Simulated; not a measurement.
# How fast states decay through H4BrN, part 2 of 2

Wanted: the complex bands of H4BrN across its gap.

PBE DFT, plane waves, PAW files (the session's first sound run).

So far, gap on path (eV): step 2 (the bulk crystal and its band edges) 4.21.

**5. Band edges under strain, strain -0.02**

This step: PBE DFT, plane waves, PAW files.

The edges again under strain -0.02, with the ions at fixed fractions.

Contents of input.yaml:

```yaml
crystal:
  lattice:
    - [3.9200938448, 0.0, 0.0]
    - [0.0, 3.9200938448, 0.0]
    - [0.0, 0.0, 4.00009576]
  atoms:
    - { symbol: H, position: [0.85079037, 0.85079037, 0.85079037] }
    - { symbol: H, position: [0.85079037, 0.14920963, 0.14920963] }
    - { symbol: H, position: [0.14920963, 0.85079037, 0.14920963] }
    - { symbol: H, position: [0.14920963, 0.14920963, 0.85079037] }
    - { symbol: Br, position: [0.5, 0.5, 0.5] }
    - { symbol: "N", position: [0.0, 0.0, 0.0] }
kpoints:
  mp_grid: { grid: [6, 6, 6] }
  band_path: { path: [VBM, CBM], npoints: 30 }
scf:
  occupations: { method: fixed }
hamiltonian:
  xc: pbe
output:
  eigenvalues: true
```

Command:

```console
$ dft run input.yaml --threads 2 --pin off --max-ram 4096MiB --backend cpu --events-out ev --progress --plain --runs-dir out
```

Numbers of over 12 decimals in the logs are rounded to 6 here.

Log:

```text
[...]
Crystal: 6 atoms, lattice volume = 61.470 Å³
Basis set: ecut = 420 eV, 1221 PW (Γ)
Bands: 14, of which v1, the nominal top of the filled ones, is band 8 counted from 1 (7 counted from 0)
Symmetry: 8 space group operations
[...]
k-points: 40 of 216 (time reversal used)
[...]
SCF iter   1: F=—  HF=-3233.788485 eV  |F-HF|=—  |Δ(HF+E_count)|=         —  Δρ=7.92e-4  dr2=2.83e-4  ethr=1.77e-3  ⟨swp⟩=5.6  Hψ=2718  notcnv=0  defer=154
[...]
SCF iter   6: F=-3233.786458 eV  HF=-3233.786458 eV  |F-HF|=2.21e-10  |Δ(HF+E_count)|=   5.77e-9  Δρ=1.13e-6  dr2=3.30e-10  ethr=1.37e-10  ⟨swp⟩=7.5  Hψ=3011  notcnv=0
SCF 1 converged in 6 iterations: F = -3233.786458 eV  dr2 = 3.30e-10
[...]
NSCF: frozen V_eff on 40 k-points
[...]
SCF converged after 6 iterations
Free energy (F): -3233.786458 eV
[...]
Internal energy: -3233.786458 eV  (E = F + TS)
E sigma→0 (E₀):  -3233.786458 eV
Fermi energy:    1.493413 eV
[...]
--- Band table (eV; the first three rows and the last of 40) ---
  k-point 0: bands = [... 4 lower, -6.1865, 1.3080, 1.4194, 1.4194, 5.8618, 8.3265, 8.4779, 11.2983, ... 2 higher]
  k-point 1: bands = [... 4 lower, -6.1662, 0.7420, 1.3811, 1.3811, 6.5289, 8.7302, 8.9650, 11.2215, ... 2 higher]
  k-point 2: bands = [... 4 lower, -6.1246, -0.1248, 1.3021, 1.3021, 7.7854, 9.4799, 10.0486, 11.1694, ... 2 higher]
  k-point 39: bands = [... 4 lower, -6.4454, -0.1005, -0.1005, -0.0404, 9.3822, 9.4895, 9.4895, 11.8943, ... 2 higher]
```

Wall time 16 s (2 threads of AMD EPYC 7R43, shared host); peak memory 0.37 GiB.

This step gave:

```yaml
free_energy: -3233.7865 eV
fermi_energy: 1.493 eV
gap_on_the_k_mesh: 4.368 eV
gap_on_path: 4.368 eV, by band count; negative where bands overlap
direct_gap_on_path: 4.442 eV
edge_places_on_path: 0, 1.122 1/A along the path
```

The electronic bands at the labelled points (eV, zero at the Fermi level (highest filled level under fixed occupations); v1 is the highest filled band, c1 the lowest empty one):

```tsv
point	v4	v3	v2	v1	c1	c2	c3
VBM	-7.49	-1.17	-1.09	0.00	5.70	6.65	8.15
CBM	-7.68	-0.19	-0.07	-0.07	4.37	6.83	6.98
```

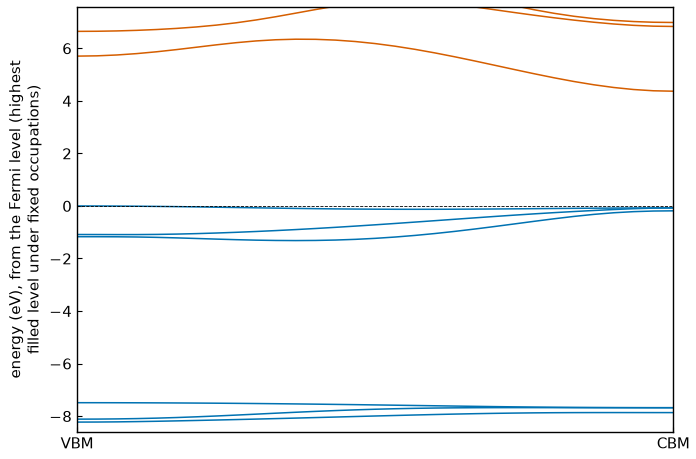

Electronic bands along the path; lines of filled and empty bands in two colours.

The searched edges give 4.37 eV, as on the mesh.

**6. Complex bands under strain, strain -0.02**

This step: PBE DFT, plane waves, PAW files; complex bands by layer matching along the plane's normal.

The complex bands of the strained cell.

input.yaml: that of step 5 with these lines changed.

```diff
@@ -14,3 +14,2 @@
   mp_grid: { grid: [6, 6, 6] }
-  band_path: { path: [VBM, CBM], npoints: 30 }
 scf:
@@ -21 +20,6 @@
   eigenvalues: true
+  transmission:
+    leads: [[0, 0]]
+    kpoints: [[0.0, 0.0], [0.0, -0.5]]
+    e_range: [-1.0, 5.37]
+    de: 0.13
```

Log:

```text
[...]
Crystal: 6 atoms, lattice volume = 61.470 Å³
Basis set: ecut = 420 eV, 1221 PW (Γ)
Bands: 14, of which v1, the nominal top of the filled ones, is band 8 counted from 1 (7 counted from 0)
Symmetry: 8 space group operations
[...]
k-points: 40 of 216 (time reversal used)
[...]
SCF iter   1: F=—  HF=-3233.788485 eV  |F-HF|=—  |Δ(HF+E_count)|=         —  Δρ=7.92e-4  dr2=2.83e-4  ethr=1.77e-3  ⟨swp⟩=5.6  Hψ=2718  notcnv=0  defer=154
[...]
SCF iter   6: F=-3233.786458 eV  HF=-3233.786458 eV  |F-HF|=2.21e-10  |Δ(HF+E_count)|=   5.77e-9  Δρ=1.13e-6  dr2=3.30e-10  ethr=1.37e-10  ⟨swp⟩=7.5  Hψ=3011  notcnv=0
SCF 1 converged in 6 iterations: F = -3233.786458 eV  dr2 = 3.30e-10
[...]
transmission: 6 of 12 steps passed
transmission: 12 of 12 steps passed
SCF converged after 6 iterations
Free energy (F): -3233.786458 eV
[...]
Internal energy: -3233.786458 eV  (E = F + TS)
E sigma→0 (E₀):  -3233.786458 eV
Fermi energy:    1.493413 eV
[...]
--- Band table (eV; the first three rows and the last of 40) ---
  k-point 0: bands = [... 4 lower, -6.1865, 1.3080, 1.4194, 1.4194, 5.8618, 8.3265, 8.4779, 11.2983, ... 2 higher]
  k-point 1: bands = [... 4 lower, -6.1662, 0.7420, 1.3811, 1.3811, 6.5289, 8.7302, 8.9650, 11.2215, ... 2 higher]
  k-point 2: bands = [... 4 lower, -6.1246, -0.1248, 1.3021, 1.3021, 7.7854, 9.4799, 10.0486, 11.1694, ... 2 higher]
  k-point 39: bands = [... 4 lower, -6.4454, -0.1005, -0.1005, -0.0404, 9.3822, 9.4895, 9.4895, 11.8943, ... 2 higher]
--- Transmission ---
  basis      : 137 plane waves across, 6 finite elements along
  points     : 2, as listed
[...]
crystal 0  : H4N1Br1, at the sites [0, 0], period 4.0001 Å: whole cells are its period
[...]
channels       : 0.000000e0 a spin
[...]
slowest decay  : 0.3022 /Å at (0.0000, 0.0000)
```

It took 26 s on 2 threads; peak memory 0.4 GiB; 25 s of CPU time.

Numbers from this step:

```
level to which the leads are filled                       : 2.184 eV from the Fermi level
decay constant at the filling level, zone centre          : 0.3022 Å⁻¹
decay constant at the filling level, slowest listed point : 0.3022 Å⁻¹
```

K parallel (0, 0); values up to 1.5 1/Å, a degenerate pair printed once or twice; energies at which all values exceed this have no row. The Im kz of the slowest decaying states by energy, zero at the highest filled level on the SCF mesh:

```tsv
energy (eV)	decay 1 (Å⁻¹)	decay 2 (Å⁻¹)	decay 3 (Å⁻¹)	decay 4 (Å⁻¹)
-1.000	0.727	0.727	0.844	1.43
-0.480	0.507	0.827	1.36	1.41
0.040	0.142	0.398	0.806	1.28
0.560	0.235	0.783	0.799	0.799
0.950	0.270	0.763	1.02	1.27
1.470	0.295	0.734	1.03	1.22
1.990	0.302	0.701	1.04	1.16
2.510	0.296	0.664	1.03	1.10
3.030	0.275	0.622	1.02	1.03
3.550	0.233	0.576	0.961	1.00
3.940	0.179	0.538	0.905	0.989
4.460	0.483	0.825	0.965	1.38
4.980	0.424	0.735	0.936	1.32
```

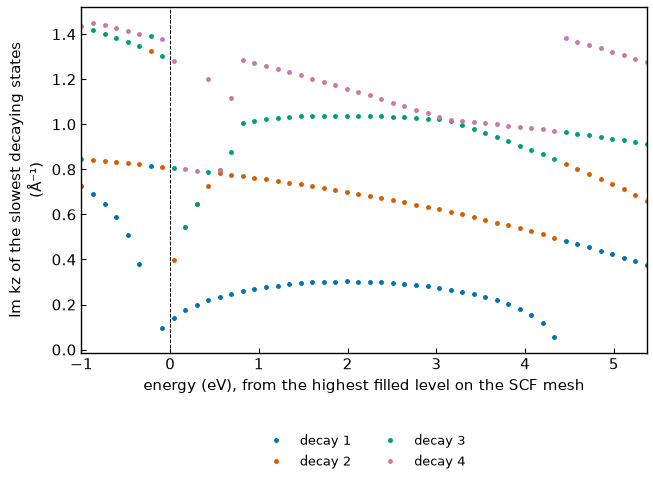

Im kz of the slowest decaying states, plotted against energy.

K parallel (0, -0.5); values up to 1.5 1/Å, a degenerate pair printed once or twice; energies at which all values exceed this have no row. Table of Im kz of the slowest decaying states by energy, zero at the highest filled level on the SCF mesh:

```tsv
energy (eV)	decay 1 (Å⁻¹)	decay 2 (Å⁻¹)	decay 3 (Å⁻¹)	decay 4 (Å⁻¹)
-1.000	0.205	0.757	1.00	1.10
-0.480	0.363	0.508	1.00	1.08
0.040	0.237	0.280	0.382	0.995
0.560	0.383	0.524	0.981	1.02
0.950	0.424	0.576	0.966	0.997
1.470	0.457	0.561	0.658	0.943
1.990	0.474	0.547	0.697	0.914
2.510	0.482	0.529	0.711	0.881
3.030	0.482	0.502	0.711	0.842
3.550	0.466	0.475	0.701	0.797
3.940	0.432	0.466	0.688	0.759
4.460	0.373	0.450	0.664	0.700
4.980	0.292	0.427	0.628	0.633
```

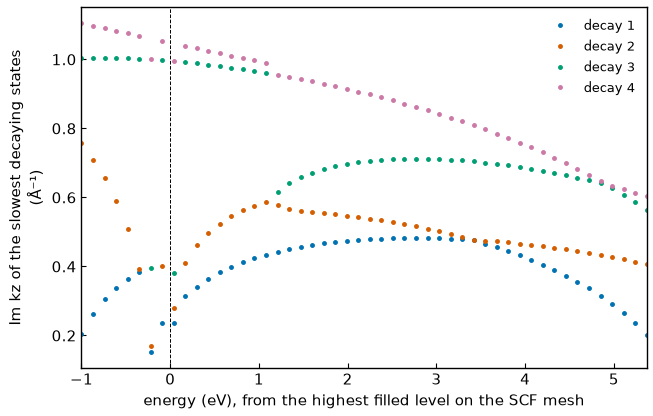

Im kz of the slowest decaying states against energy.

At the listed wavevectors the last open channel is at -0.09 eV and the next at +4.46 eV on the grid. At +2.12 eV, the grid energy nearest the filling level (the middle of the gap on the SCF mesh), the slowest state at the listed wavevectors decays with κ = 0.302 Å⁻¹, its amplitude falling by e over 3.3 Å; the first such run, plane (001), gave 0.296 Å⁻¹ over as many of its listed wavevectors.

**7. Band edges under strain, strain 0.02**

This step: PBE DFT, plane waves, PAW files.

The edges again under strain +0.02, with the ions at fixed fractions.

input.yaml: that of step 6 with these lines changed.

```diff
@@ -2,4 +2,4 @@
   lattice:
-    - [3.9200938448, 0.0, 0.0]
-    - [0.0, 3.9200938448, 0.0]
+    - [4.0800976752, 0.0, 0.0]
+    - [0.0, 4.0800976752, 0.0]
     - [0.0, 0.0, 4.00009576]
@@ -14,2 +14,3 @@
   mp_grid: { grid: [6, 6, 6] }
+  band_path: { path: [VBM, CBM], npoints: 30 }
 scf:
@@ -20,6 +21 @@
   eigenvalues: true
-  transmission:
-    leads: [[0, 0]]
-    kpoints: [[0.0, 0.0], [0.0, -0.5]]
-    e_range: [-1.0, 5.37]
-    de: 0.13
```

Log:

```text
[...]
Crystal: 6 atoms, lattice volume = 66.590 Å³
Basis set: ecut = 420 eV, 1341 PW (Γ)
Bands: 14, of which v1, the nominal top of the filled ones, is band 8 counted from 1 (7 counted from 0)
Symmetry: 8 space group operations
[...]
k-points: 40 of 216 (time reversal used)
[...]
SCF iter   1: F=—  HF=-3233.859663 eV  |F-HF|=—  |Δ(HF+E_count)|=         —  Δρ=6.71e-4  dr2=1.53e-4  ethr=1.77e-3  ⟨swp⟩=5.2  Hψ=2639  notcnv=0  defer=153
[...]
SCF iter   6: F=-3233.858363 eV  HF=-3233.858363 eV  |F-HF|=2.38e-9  |Δ(HF+E_count)|=   5.18e-8  Δρ=2.98e-6  dr2=5.22e-9  ethr=2.82e-10  ⟨swp⟩=7.5  Hψ=2986  notcnv=0
SCF 1 converged in 6 iterations: F = -3233.858363 eV  dr2 = 5.22e-9
[...]
SCF converged after 6 iterations
Free energy (F): -3233.858363 eV
[...]
Internal energy: -3233.858363 eV  (E = F + TS)
E sigma→0 (E₀):  -3233.858363 eV
Fermi energy:    0.925570 eV
[...]
--- Band table (eV; the first three rows and the last of 40) ---
  k-point 0: bands = [... 4 lower, -6.4794, 0.7594, 0.7594, 0.8610, 4.8994, 7.8036, 7.9510, 10.1691, ... 2 higher]
  k-point 1: bands = [... 4 lower, -6.5117, 0.2964, 0.7351, 0.7351, 5.5482, 8.0569, 8.5569, 10.2637, ... 2 higher]
  k-point 2: bands = [... 4 lower, -6.5636, -0.5549, 0.6838, 0.6838, 6.8093, 8.8118, 9.2293, 10.1081, ... 2 higher]
  k-point 39: bands = [... 4 lower, -6.7263, -0.5078, -0.4541, -0.4541, 8.6214, 8.6214, 8.7058, 10.6072, ... 2 higher]
```

Wall time 15 s (2 threads); peak memory 0.37 GiB; 22 s of CPU time.

Numbers from this step:

* free energy: -3233.8584 eV
* Fermi energy: 0.9256 eV
* gap on the k-mesh: 3.974 eV
* gap on path: 3.974 eV, by band count; negative where bands overlap
* direct gap on path: 4.038 eV
* edge places on path: 0, 1.089 1/A along the path

The electronic bands at the labelled points (eV, zero at the Fermi level (highest filled level under fixed occupations); v1 is the highest filled band, c1 the lowest empty one):

```tsv
point	v4	v3	v2	v1	c1	c2	c3
VBM	-7.25	-1.04	-1.04	0.00	5.50	6.43	8.01
CBM	-7.41	-0.17	-0.17	-0.06	3.97	6.88	7.03
```

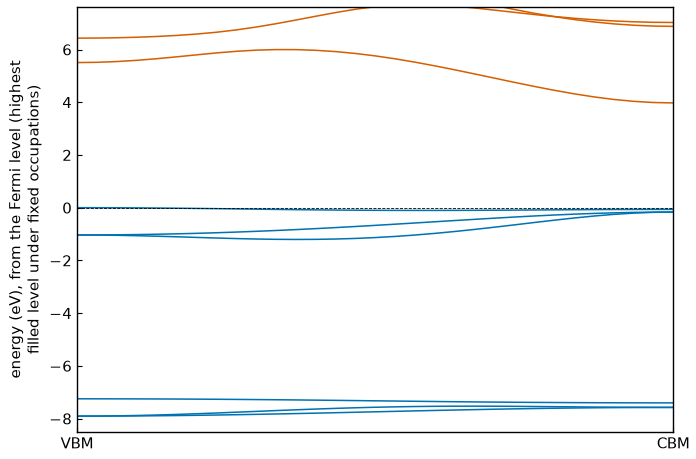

Electronic bands along the path; lines of filled and empty bands in two colours.

The searched edges give 3.97 eV, as on the mesh.

Between step 5 and this run (strain 0.02) the value for the gap on path moves from 4.37 eV to 3.97 eV. That is -98.6 meV per 1 % of strain between these two points.

**8. Complex bands under strain, strain 0.02**

This step: PBE DFT, plane waves, PAW files; complex bands by layer matching along the plane's normal.

The complex bands of the strained cell.

input.yaml: that of step 7 with these lines changed.

```diff
@@ -14,3 +14,2 @@
   mp_grid: { grid: [6, 6, 6] }
-  band_path: { path: [VBM, CBM], npoints: 30 }
 scf:
@@ -21 +20,6 @@
   eigenvalues: true
+  transmission:
+    leads: [[0, 0]]
+    kpoints: [[0.0, 0.0], [-0.5, -0.5]]
+    e_range: [-1.0, 4.97]
+    de: 0.12
```

Log:

```text
[...]
Crystal: 6 atoms, lattice volume = 66.590 Å³
Basis set: ecut = 420 eV, 1341 PW (Γ)
Bands: 14, of which v1, the nominal top of the filled ones, is band 8 counted from 1 (7 counted from 0)
Symmetry: 8 space group operations
[...]
k-points: 40 of 216 (time reversal used)
[...]
SCF iter   1: F=—  HF=-3233.859663 eV  |F-HF|=—  |Δ(HF+E_count)|=         —  Δρ=6.71e-4  dr2=1.53e-4  ethr=1.77e-3  ⟨swp⟩=5.2  Hψ=2639  notcnv=0  defer=153
[...]
SCF iter   6: F=-3233.858363 eV  HF=-3233.858363 eV  |F-HF|=2.38e-9  |Δ(HF+E_count)|=   5.18e-8  Δρ=2.98e-6  dr2=5.22e-9  ethr=2.82e-10  ⟨swp⟩=7.5  Hψ=2986  notcnv=0
SCF 1 converged in 6 iterations: F = -3233.858363 eV  dr2 = 5.22e-9
[...]
transmission: 6 of 12 steps passed
transmission: 12 of 12 steps passed
SCF converged after 6 iterations
Free energy (F): -3233.858363 eV
[...]
Internal energy: -3233.858363 eV  (E = F + TS)
E sigma→0 (E₀):  -3233.858363 eV
Fermi energy:    0.925570 eV
[...]
--- Band table (eV; the first three rows and the last of 40) ---
  k-point 0: bands = [... 4 lower, -6.4794, 0.7594, 0.7594, 0.8610, 4.8994, 7.8036, 7.9510, 10.1691, ... 2 higher]
  k-point 1: bands = [... 4 lower, -6.5117, 0.2964, 0.7351, 0.7351, 5.5482, 8.0569, 8.5569, 10.2637, ... 2 higher]
  k-point 2: bands = [... 4 lower, -6.5636, -0.5549, 0.6838, 0.6838, 6.8093, 8.8118, 9.2293, 10.1081, ... 2 higher]
  k-point 39: bands = [... 4 lower, -6.7263, -0.5078, -0.4541, -0.4541, 8.6214, 8.6214, 8.7058, 10.6072, ... 2 higher]
--- Transmission ---
  basis      : 145 plane waves across, 6 finite elements along
  points     : 2, as listed
[...]
crystal 0  : H4N1Br1, at the sites [0, 0], period 4.0001 Å: whole cells are its period
[...]
channels       : 0.000000e0 a spin
[...]
slowest decay  : 0.2893 /Å at (0.0000, 0.0000)
```

It took 27 s on 2 threads; peak memory 0.42 GiB; 30 s of CPU time.

This step gave:

| Property | Result |
| --- | --- |
| level to which the leads are filled | 1.987 eV from the Fermi level |
| decay constant at the filling level, zone centre | 0.2893 Å⁻¹ |
| decay constant at the filling level, slowest listed point | 0.2893 Å⁻¹ |

K parallel (0, 0); values up to 1.5 1/Å, a degenerate pair printed once or twice; energies at which all values exceed this have no row. Table of Im kz of the slowest decaying states by energy, zero at the highest filled level on the SCF mesh:

```tsv
energy (eV)	decay 1 (Å⁻¹)	decay 2 (Å⁻¹)	decay 3 (Å⁻¹)	decay 4 (Å⁻¹)
-1.00	0.772	0.819	1.31	1.45
-0.04	0.0485	0.515	0.787	1.10
1.04	0.263	0.736	0.997	1.25
2.00	0.289	0.679	1.01	1.14
2.96	0.252	0.608	0.992	1.03
4.04	0.514	0.873	0.949	1.36
```

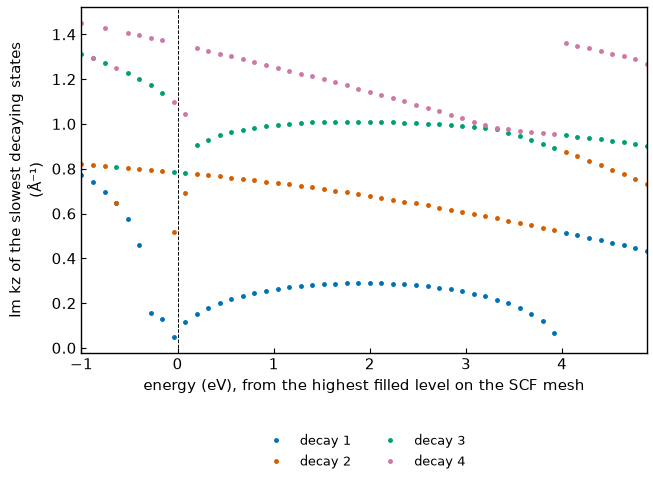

Im kz of the slowest decaying states against energy.

K parallel (-0.5, -0.5); values up to 1.5 1/Å, a degenerate pair printed once or twice; energies at which all values exceed this have no row. Im kz of the slowest decaying states against energy, zero at the highest filled level on the SCF mesh:

```tsv
energy (eV)	decay 1 (Å⁻¹)	decay 2 (Å⁻¹)	decay 3 (Å⁻¹)	decay 4 (Å⁻¹)
-1.000	0.162	0.162	0.769	1.47
-0.520	0.531	0.756	1.40	-
-0.040	0.681	0.740	1.34	-
0.440	0.222	0.721	0.793	0.793
1.040	0.309	0.692	0.959	1.09
1.520	0.346	0.665	1.02	-
2.000	0.367	0.634	1.01	-
2.480	0.379	0.597	0.990	-
2.960	0.382	0.555	0.969	0.969
3.440	0.380	0.503	0.943	-
4.040	0.378	0.415	0.905	-
4.520	0.348	0.870	-	-
```

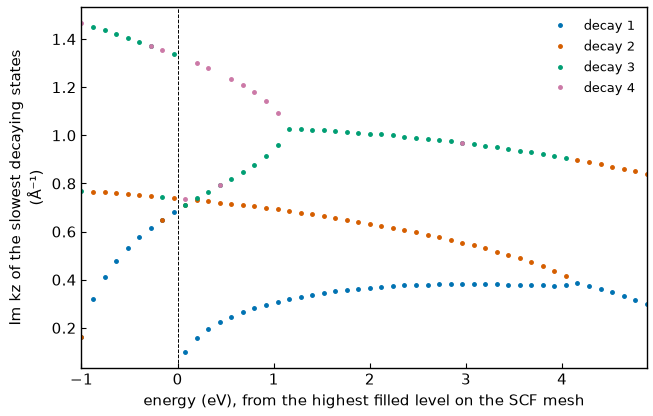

Im kz of the slowest decaying states, plotted against energy.

At the listed wavevectors the last open channel is at -0.04 eV and the next at +4.04 eV on the grid. At +2.00 eV, the grid energy nearest the filling level (the middle of the gap on the SCF mesh), the slowest state at the listed wavevectors decays with κ = 0.289 Å⁻¹, its amplitude falling by e over 3.5 Å; the first such run, plane (001), gave 0.296 Å⁻¹ over as many of its listed wavevectors.

**9. A repeat with changed settings**

This step: PBE DFT, plane waves, PAW files; complex bands by layer matching along the plane's normal; changed: output.transmission.temperature = 0, scf.max_iter = 100.

This run repeats an earlier one, its twin (the complex run, plane (001)), with two settings changed (scf.max_iter, output.transmission.temperature; files written aside). The setting was drawn as a possible misstep, on purpose. Where the input is shown as a difference, that is against the step before, not the twin.

input.yaml: that of step 8 with these lines changed.

```diff
@@ -2,4 +2,4 @@
   lattice:
-    - [4.0800976752, 0.0, 0.0]
-    - [0.0, 4.0800976752, 0.0]
+    - [4.00009576, 0.0, 0.0]
+    - [0.0, 4.00009576, 0.0]
     - [0.0, 0.0, 4.00009576]
@@ -16,2 +16,3 @@
   occupations: { method: fixed }
+  max_iter: 100
 hamiltonian:
@@ -22,4 +23,5 @@
     leads: [[0, 0]]
-    kpoints: [[0.0, 0.0], [-0.5, -0.5]]
-    e_range: [-1.0, 4.97]
+    kpoints: [[0.0, 0.0], [0.0, -0.5], [-0.5, -0.5]]
+    e_range: [-1.0, 5.21]
     de: 0.12
+    temperature: 0
```

Log:

```text
Error: invalid value for `output.transmission.temperature`: must be finite and ≥ 1.2; got 0 K
```

Wall time 0.11 s (2 threads); peak memory 0.09 GiB.

The input was rejected at the start.

The program's message: “Error: invalid value for `output.transmission.temperature`: must be finite and ≥ 1.2; got 0 K”

The change that led to it: output.transmission.temperature = 0.

**10. Outcome**

- band gap: 4.21 eV
- least decay constant at mid-gap, normal to (001): 0.296 Å⁻¹
- least decay constant on a mesh, normal to (001): 0.296 Å⁻¹
- least decay constant, strain -0.02: 0.302 Å⁻¹
- least decay constant, strain +0.02: 0.289 Å⁻¹

With PBE, the slowest decay at the wavevectors tried is κ = 0.296 Å⁻¹, normal to (001). Through such a film the transmission near mid-gap falls as exp(−2κd), a factor of ten every 3.9 Å. A free electron under a barrier of half the gap would need a mass of 0.16 mₑ to decay at this rate. A semilocal functional narrows gaps, so real decay constants are likely larger.

[Logs are printed without paths, hosts, clocks, repeated set-up lines and the standing remarks that a program may print on its own settings, such as how far it seeks lower states.]

[Hosts, paths, dates, database ids (printed as entryN), source tags and the programs' standing remarks are cut or masked in the printed files.]
